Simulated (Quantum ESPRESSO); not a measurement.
**ZnSe (Stilleite): potentials for phonons**

Wanted: the same phonon run on ZnSe (Stilleite) at several levels.

Main program and level: Quantum ESPRESSO 7.5; DFT LDA, scalar-relativistic, plane waves, JTH PAW pseudopotentials.

**Measured values to reproduce.**

For ZnSe, zincblende (pure ZnSe, earlier work), “Phonon-based partition of (ZnSe-like) semiconductor mixed crystals on approach to their pressure-induced structural transition” (2020, arxiv:2008.07187) quotes earlier work: Raman mode (TO) about 207 cm⁻¹ [Literature Raman frequency quoted as a normalising parameter in the cross-section model].

### Step 1. The starting structure

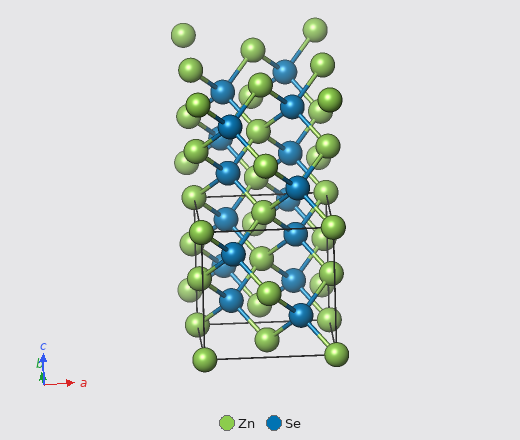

The cell as given, slightly off an axis (zinc green, selenium blue). 1×2×2 cells are drawn. This picture shows the conventional cell, with its axes. Bonds to atoms that aren't drawn are left out. Some periodic images of atoms are drawn too.

### Step 2. A first look

Before anything dear is run, a loose run with smearing shows whether this is a metal and how far the cell is from rest.

probe.in

```
 &control
    calculation='scf',
    prefix='x',
    outdir='./tmp',
    pseudo_dir='./pseudo',
    tprnfor=.true.,
    tstress=.true.,
    verbosity='high',
 /
 &system
    ibrav=0,
    nat=2,
    ntyp=2,
    ecutwfc=50.0,
    ecutrho=250.0,
    occupations='smearing',
    smearing='gaussian',
    degauss=0.01,
 /
 &electrons
    conv_thr=1.0d-07,
    mixing_beta=0.7,
    electron_maxstep=100,
 /
ATOMIC_SPECIES
 Zn     65.3800  Zn.upf
 Se     78.9710  Se.upf
CELL_PARAMETERS angstrom
     0.000000000    2.833800000    2.833800000
     2.833800000    0.000000000    2.833800000
     2.833800000    2.833800000    0.000000000
ATOMIC_POSITIONS crystal
 Zn     0.000000000   0.000000000   0.000000000
 Se     0.250000000   0.250000000   0.250000000
K_POINTS automatic
 6 6 6 0 0 0
```

Run with:

```
$ OMP_NUM_THREADS=1 mpirun -n 4 pw.x -nk 4 -in probe.in > probe.out
```

What it wrote:

```text
[banners, grids, parts of the stress and lines that vanish by symmetry left out]
Program PWSCF v.7.5
     file Zn.upf: wavefunction(s)  0S 0P 0P 3D 0D renormalized
     file Se.upf: wavefunction(s)  0S 4P 0P renormalized
[...]
kinetic-energy cutoff     =      50.0000  Ry
     charge density cutoff     =     250.0000  Ry
     scf convergence threshold =      1.0E-07
[...]
Exchange-correlation= SLA PW NOGX NOGC
                           (   1   4   0   0   0   0   0)
[...]
24 Sym. Ops. (no inversion) found
[...]
(     0          1          0      )
                  (     0          0          1      )
[...]
( -0.0000000  1.0000000  0.0000000 )
                  ( -0.0000000  0.0000000  1.0000000 )
[...]
(     1          0         -1      )
                  (     0          0         -1      )
[...]
(  0.0000000  1.0000000 -0.0000000 )
[...]
(     1         -1          0      )
                  (     0         -1          0      )
[...]
(  0.0000000 -0.0000000  1.0000000 )
                  (  0.0000000 -1.0000000  0.0000000 )
[...]
number of k points=    16  Gaussian smearing, width (Ry)=  0.0100
[...]
End of self-consistent calculation
[...]
the Fermi energy is     6.2770 ev
!    total energy              =    -421.49787756 Ry
[...]
convergence has been achieved in   7 iterations
[...]
atom    1 type  1   force =     0.00000000    0.00000000   -0.00000000
     atom    2 type  2   force =    -0.00000000   -0.00000000    0.00000000
[...]
Total force =     0.000000     Total SCF correction =     0.000000
[...]
total   stress  (Ry/bohr**3)                   (kbar)     P=      -25.40
[...]
XML data file, charge density, pseudopotentials, collected wavefunctions

   JOB DONE.
```

Elapsed: 3.7 s, on 4 MPI ranks of Arm Neoverse V1, shared host.

Read from the output:

```yaml
volume_per_atom: 22.76 Å³
pressure: -2.54 GPa
gap_on_the_k_mesh: 1.032 eV
```

A gap of 1.0 eV opens on this mesh, so the crystal is taken as an insulator; the start stands at -2.5 GPa.

### Step 3. Relaxation

The relaxation runs at a cutoff a fifth above that of the response, since stress converges more slowly with the basis than frequencies do. Forces and stress are brought to rest with tight thresholds.

relax.in

```
 &control
    calculation='vc-relax',
    prefix='x',
    outdir='./tmp',
    pseudo_dir='./pseudo',
    tprnfor=.true.,
    tstress=.true.,
    forc_conv_thr=2.0d-05,
    etot_conv_thr=1.0d-07,
    nstep=40,
 /
 &system
    ibrav=0,
    nat=2,
    ntyp=2,
    ecutwfc=60,
    ecutrho=300.0,
    occupations='fixed',
    nbnd=11,
 /
 &electrons
    conv_thr=1.0d-11,
    mixing_beta=0.7,
    electron_maxstep=100,
 /
 &ions
 /
 &cell
    press_conv_thr=0.2,
 /
ATOMIC_SPECIES
 Zn     65.3800  Zn.upf
 Se     78.9710  Se.upf
CELL_PARAMETERS angstrom
     0.000000000    2.833800000    2.833800000
     2.833800000    0.000000000    2.833800000
     2.833800000    2.833800000    0.000000000
ATOMIC_POSITIONS crystal
 Zn     0.000000000   0.000000000   0.000000000
 Se     0.250000000   0.250000000   0.250000000
K_POINTS automatic
 8 8 8 0 0 0
```

Run with:

```
$ OMP_NUM_THREADS=1 mpirun -n 4 pw.x -nk 4 -in relax.in > relax.out
```

What it wrote:

```text
[banners, grids, parts of the stress and lines that vanish by symmetry left out]
[banner, memory and clock lines left out]
Program PWSCF v.7.5

[...]
kinetic-energy cutoff     =      60.0000  Ry
     charge density cutoff     =     300.0000  Ry
     scf convergence threshold =      1.0E-11
[...]
energy convergence thresh.=      1.0E-07
     force convergence thresh. =      2.0E-05
     press convergence thresh. =      2.0E-01
     Exchange-correlation= SLA PW NOGX NOGC
                           (   1   4   0   0   0   0   0)
[...]
24 Sym. Ops. (no inversion) found
[...]
number of k points=    29
[...]
End of self-consistent calculation
[...]
highest occupied, lowest unoccupied level (ev):     5.7480    6.7825
!    total energy              =    -421.49846596 Ry
[...]
convergence has been achieved in  11 iterations
[...]
atom    1 type  1   force =     0.00000000    0.00000000    0.00000000
     atom    2 type  2   force =     0.00000000    0.00000000    0.00000000
     Total force =     0.000000     Total SCF correction =     0.000000
[...]
total   stress  (Ry/bohr**3)                   (kbar)     P=      -34.62
[...]
number of bfgs steps    =   0
[...]
CELL_PARAMETERS (angstrom)
[...]
ATOMIC_POSITIONS (crystal)
Zn               0.0000000000        0.0000000000        0.0000000000
Se               0.2500000000        0.2500000000        0.2500000000
[...]
New effective cutoffs (rho, wfc):  302.28   60.70
[...]
End of self-consistent calculation
[...]
highest occupied, lowest unoccupied level (ev):     5.9802    7.0861
!    total energy              =    -421.49954774 Ry
[...]
convergence has been achieved in  24 iterations
[...]
atom    1 type  1   force =    -0.00000000   -0.00000000    0.00000000
     atom    2 type  2   force =     0.00000000   -0.00000000   -0.00000000
     Total force =     0.000000     Total SCF correction =     0.000000
[...]
total   stress  (Ry/bohr**3)                   (kbar)     P=      -24.28
[...]
number of bfgs steps    =   1
[...]
CELL_PARAMETERS (angstrom)
[...]
ATOMIC_POSITIONS (crystal)
Zn               0.0000000000        0.0000000000       -0.0000000000
Se               0.2500000000        0.2500000000        0.2500000000
[...]
New effective cutoffs (rho, wfc):  307.72   61.80
[...]
End of self-consistent calculation
[...]
highest occupied, lowest unoccupied level (ev):     6.3402    7.5560
!    total energy              =    -421.50040371 Ry
[...]
convergence has been achieved in  28 iterations
[...]
atom    1 type  1   force =     0.00000000   -0.00000000   -0.00000000
     atom    2 type  2   force =    -0.00000000   -0.00000000    0.00000000
     Total force =     0.000000     Total SCF correction =     0.000000
[...]
total   stress  (Ry/bohr**3)                   (kbar)     P=       -6.90
[...]
number of bfgs steps    =   2
[...]
CELL_PARAMETERS (angstrom)
[...]
ATOMIC_POSITIONS (crystal)
[...]
New effective cutoffs (rho, wfc):  309.86   62.23
[...]
End of self-consistent calculation
[...]
highest occupied, lowest unoccupied level (ev):     6.4835    7.7428
!    total energy              =    -421.50047090 Ry
[...]
convergence has been achieved in  29 iterations
[...]
atom    1 type  1   force =     0.00000000    0.00000000    0.00000000
     atom    2 type  2   force =     0.00000000    0.00000000    0.00000000
     Total force =     0.000000     Total SCF correction =     0.000000
[...]
total   stress  (Ry/bohr**3)                   (kbar)     P=        0.49
[...]
number of bfgs steps    =   3
[...]
CELL_PARAMETERS (angstrom)
[...]
ATOMIC_POSITIONS (crystal)
[...]
New effective cutoffs (rho, wfc):  309.72   62.20
[...]
End of self-consistent calculation
[...]
highest occupied, lowest unoccupied level (ev):     6.4740    7.7304
!    total energy              =    -421.50047122 Ry
[...]
convergence has been achieved in  24 iterations
[...]
atom    1 type  1   force =     0.00000000   -0.00000000    0.00000000
     atom    2 type  2   force =    -0.00000000    0.00000000    0.00000000
     Total force =     0.000000     Total SCF correction =     0.000000
[...]
total   stress  (Ry/bohr**3)                   (kbar)     P=       -0.02
[...]
number of bfgs steps    =   4
[...]
small trust_radius: resetting bfgs history
[...]
CELL_PARAMETERS (angstrom)
[...]
ATOMIC_POSITIONS (crystal)
[...]
New effective cutoffs (rho, wfc):  309.72   62.20
[...]
End of self-consistent calculation
[...]
highest occupied, lowest unoccupied level (ev):     6.4742    7.7306
!    total energy              =    -421.50047122 Ry
[...]
convergence has been achieved in  17 iterations
[...]
atom    1 type  1   force =     0.00000000   -0.00000000    0.00000000
     atom    2 type  2   force =    -0.00000000    0.00000000   -0.00000000
     Total force =     0.000000     Total SCF correction =     0.000000
[...]
total   stress  (Ry/bohr**3)                   (kbar)     P=       -0.01
[...]
bfgs converged in   6 scf cycles and   5 bfgs steps
[...]
End of BFGS Geometry Optimization
     Final enthalpy           =    -421.5004712214 Ry
     File ./tmp/x.bfgs deleted, as requested
[...]
CELL_PARAMETERS (angstrom)
[...]
ATOMIC_POSITIONS (crystal)
Zn              -0.0000000000        0.0000000000       -0.0000000000
Se               0.2500000000        0.2500000000        0.2500000000
[...]
Final scf calculation at the relaxed structure.
[...]
kinetic-energy cutoff     =      60.0000  Ry
     charge density cutoff     =     300.0000  Ry
     scf convergence threshold =      1.0E-13
[...]
press convergence thresh. =      2.0E-01
     Exchange-correlation= SLA PW NOGX NOGC
                           (   1   4   0   0   0   0   0)
[...]
24 Sym. Ops. (no inversion) found
[...]
number of k points=    29
[...]
c_bands:  1 eigenvalues not converged
     c_bands:  1 eigenvalues not converged
     c_bands:  1 eigenvalues not converged
     c_bands:  1 eigenvalues not converged
[...]
End of self-consistent calculation
[...]
highest occupied, lowest unoccupied level (ev):     6.4742    7.7306
!    total energy              =    -421.50042199 Ry
[...]
convergence has been achieved in  15 iterations
[...]
atom    1 type  1   force =     0.00000000   -0.00000000    0.00000000
     atom    2 type  2   force =    -0.00000000    0.00000000   -0.00000000
     Total force =     0.000000     Total SCF correction =     0.000000
[...]
total   stress  (Ry/bohr**3)                   (kbar)     P=       -0.04
[...]
XML data file, charge density, pseudopotentials, collected wavefunctions
```

Wall time 77 s (4 MPI ranks).

The steps of the relaxation:

```tsv
step	energy less that of the first step (eV)	largest force (eV/Å)	pressure (GPa)	volume (Å³)
1	0.0000	0.0000	-3.46	45.51
2	-0.0147	0.0000	-2.43	44.71
3	-0.0264	0.0000	-0.69	43.53
4	-0.0273	0.0000	0.05	43.08
5	-0.0273	0.0000	0.00	43.11
6	-0.0273	0.0000	0.00	43.11
7	-0.0266	0.0000	0.00	43.11
```

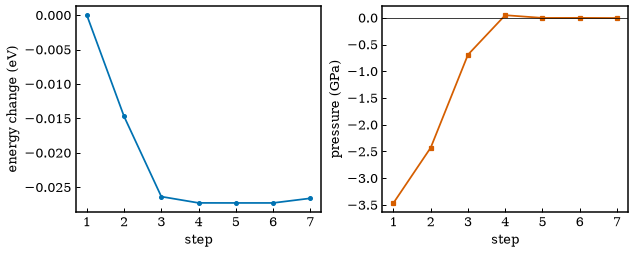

Energy and pressure along the relaxation.

```tsv
conventional cell, symmetrised	before	after	change
a (Å)	5.668	5.566	-1.8 %
b (Å)	5.668	5.566	-1.8 %
c (Å)	5.668	5.566	-1.8 %
volume (Å³/atom)	22.76	21.56	-5.3 %
```

The relaxed structure:

```cif
data_structure
_symmetry_space_group_name_H-M 'P 1'
_symmetry_Int_Tables_number 1
_cell_length_a 3.9359
_cell_length_b 3.9359
_cell_length_c 3.9359
_cell_angle_alpha 60.000
_cell_angle_beta 60.000
_cell_angle_gamma 60.000
_cell_volume 43.11
loop_
_atom_site_label
_atom_site_type_symbol
_atom_site_fract_x
_atom_site_fract_y
_atom_site_fract_z
_atom_site_occupancy
Zn1 Zn 0.00000 0.00000 0.00000 1
Se2 Se 0.25000 0.25000 0.25000 1
```

The last row of the table of steps is pw.x's closing run on a basis chosen anew for the final cell, so its energy can jump.

Read from the output:

| Property | Result |
| --- | --- |
| volume per atom | 21.56 Å³ |
| pressure | -0.004 GPa |
| gap on the k-mesh | 1.256 eV |

The volume changes by -5.3 % from the cell with which this run began.

### Step 4. Self-consistent run for the response

Perturbation theory inherits every error of the wavefunctions, so the threshold is set near the limit of the arithmetic. With a gap, occupations are fixed, which also allows the response to an electric field.

scf.in

```
 &control
    calculation='scf',
    prefix='x',
    outdir='./tmp',
    pseudo_dir='./pseudo',
    tprnfor=.true.,
    tstress=.true.,
 /
 &system
    ibrav=0,
    nat=2,
    ntyp=2,
    ecutwfc=50.0,
    ecutrho=250.0,
    occupations='fixed',
    nbnd=11,
 /
 &electrons
    conv_thr=1.0d-12,
    mixing_beta=0.7,
    electron_maxstep=100,
 /
ATOMIC_SPECIES
 Zn     65.3800  Zn.upf
 Se     78.9710  Se.upf
CELL_PARAMETERS angstrom
     0.000000000    2.783066701    2.783066701
     2.783066701    0.000000000    2.783066701
     2.783066701    2.783066701    0.000000000
ATOMIC_POSITIONS crystal
 Zn     0.000000000   0.000000000   0.000000000
 Se     0.250000000   0.250000000   0.250000000
K_POINTS automatic
 8 8 8 0 0 0
```

Run with:

```
$ OMP_NUM_THREADS=1 mpirun -n 4 pw.x -nk 4 -in scf.in > scf.out
```

What it wrote:

```text
[banners, grids, parts of the stress and lines that vanish by symmetry left out]
[banner, memory and clock lines left out]
Program PWSCF v.7.5

[...]
kinetic-energy cutoff     =      50.0000  Ry
     charge density cutoff     =     250.0000  Ry
     scf convergence threshold =      1.0E-12
[...]
Exchange-correlation= SLA PW NOGX NOGC
                           (   1   4   0   0   0   0   0)
[...]
24 Sym. Ops. (no inversion) found
[...]
number of k points=    29
[...]
End of self-consistent calculation
[...]
highest occupied, lowest unoccupied level (ev):     6.4742    7.7306
!    total energy              =    -421.50028896 Ry
[...]
convergence has been achieved in  12 iterations
[...]
atom    1 type  1   force =    -0.00000000    0.00000000    0.00000000
     atom    2 type  2   force =     0.00000000    0.00000000    0.00000000
     Total force =     0.000000     Total SCF correction =     0.000000
[...]
total   stress  (Ry/bohr**3)                   (kbar)     P=        0.34
[...]
XML data file, charge density, pseudopotentials, collected wavefunctions
```

It took 6.8 s on 4 MPI ranks; 27 s of CPU time.

Numbers from this step:

* pressure: 0.034 GPa

The cell stands at 0.034 GPa, close enough for phonons.

[end of part 1 of 3]

[Host names and launcher messages were left out of these logs when they were recorded.]

[Logs are printed without paths, hosts, clocks, repeated set-up lines and the standing remarks that a program may print on its own settings, such as how far it seeks lower states.]

[Hosts, paths, dates, database ids (printed as entryN), source tags and the programs' standing remarks are cut or masked in the printed files.]
